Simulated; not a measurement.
BeSe (F-43m): how ε∞ follows the gap

The empty bands of BeSe (F-43m) are shifted up rigidly by Δ, and ε∞ is computed for each shift.

The structure is cubic, space group F-43m (No. 216). The conventional cell has a = 5.070 Å, b = 5.070 Å, c = 5.070 Å, α = 90.00°, β = 90.00°, γ = 90.00°. Se on site c has 4 Be at 2.20 Å as nearest neighbours. Be on site a has 4 Se at 2.20 Å as nearest neighbours.

Method: PBE, independent particles, k-mesh 8×8×8 with interpolation inside its cells, Gaussian parameter 0.1 eV.

Launch of the response step: `dft run input.yaml --threads 4 --pin off --max-ram 8192MiB --backend cpu --events-out ev --progress --plain --runs-dir out`. The series took 71 s in all, on 4 threads of AMD EPYC (Zen 3), with other jobs on the host.

```
Δ (eV)     ε∞
  0.00  6.523
  0.40  6.220
  0.80      ?
  1.20  5.708
  1.60  5.489
  2.00  5.291
```

With one effective transition at E₀ and fixed dipole strength, ε∞ − 1 = A/(E₀ + Δ), so 1/(ε∞ − 1) is linear in Δ.

Working, on the rows shown:

| x = Δ (eV) | y = 1/(ε∞ − 1) |
| --- | --- |
| 0 | 0.181061 |
| 0.4 | 0.191571 |
| 1.2 | 0.212404 |
| 1.6 | 0.222767 |
| 2 | 0.233046 |

Means: x̄ = 1.04, ȳ = 0.20817. Σ(x − x̄)(y − ȳ) = 0.07155, Σ(x − x̄)² = 2.752. Slope = 0.07155 / 2.752 = 0.026; intercept = ȳ − slope · x̄ = 0.18113. Turned back into ε∞, the line misses the rows shown by at most 0.0021.

Problem. What does the fit predict for the withheld row, and how well does it do?

Solution. At x = 0.8 the line gives y = 0.20193, that is 5.952. The run gave 5.950, so the interpolation is off by 0.0022, 0.2 % of the range in the table.

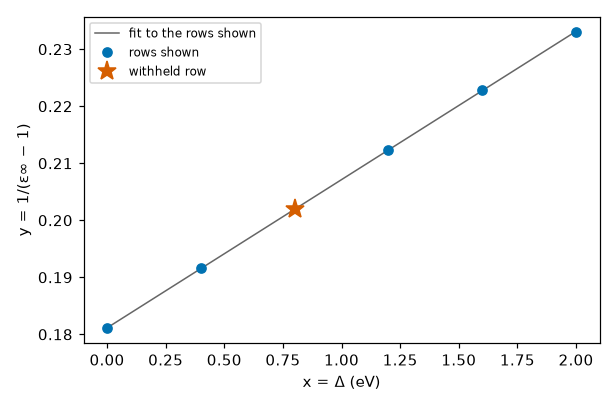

Refitted with all rows, the slope is 0.02599 and the intercept 0.18115. These give E₀ = intercept/slope = 7.0 eV. Over the first step ε∞ falls by 12 % per eV. The cell comes from an older database entry, whose edges can be off by a per cent or so. Excitons are left out and so are local fields; PBE gaps are as a rule too small. Spin-orbit coupling is left out.

[Logs are printed without paths, hosts, clocks, repeated set-up lines and the standing remarks that a program may print on its own settings, such as how far it seeks lower states.]
